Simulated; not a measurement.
# Magnons of Gd

Gadolinium (Gd) in the hexagonal space group P6₃/mmc, with a = 3.636 Å and c = 5.783 Å. Magnons computed with PBEsol with a Hubbard term (U − J = 6.0 eV on Gd, a chosen value on which the result depends), from exchange couplings between the atomic moments.

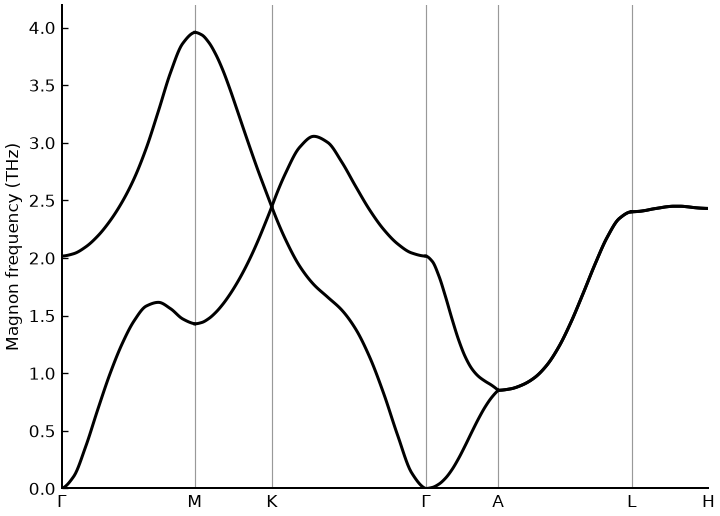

The order computed is ferromagnetic, with moments of 7.45 μB on Gd. It is the lowest of the few orders that were tried for this material, which needn't be the order found in nature. Two branches, one for each magnetic atom of the cell, reach up to 3.96 THz, at M. The calculation is adiabatic: no gap from magnetic anisotropy, and no damping, which in a metal can wash out the upper branches.

Run time: 27 min on 4 threads of Arm Neoverse V2, shared host (SCF, exchange couplings and bands, from a saved state, PBEsol+U, spin-polarised, Gd, 2 atoms, k-mesh 12×12×8, cutoff 420 eV). The earlier runs whose files it reads are not counted.
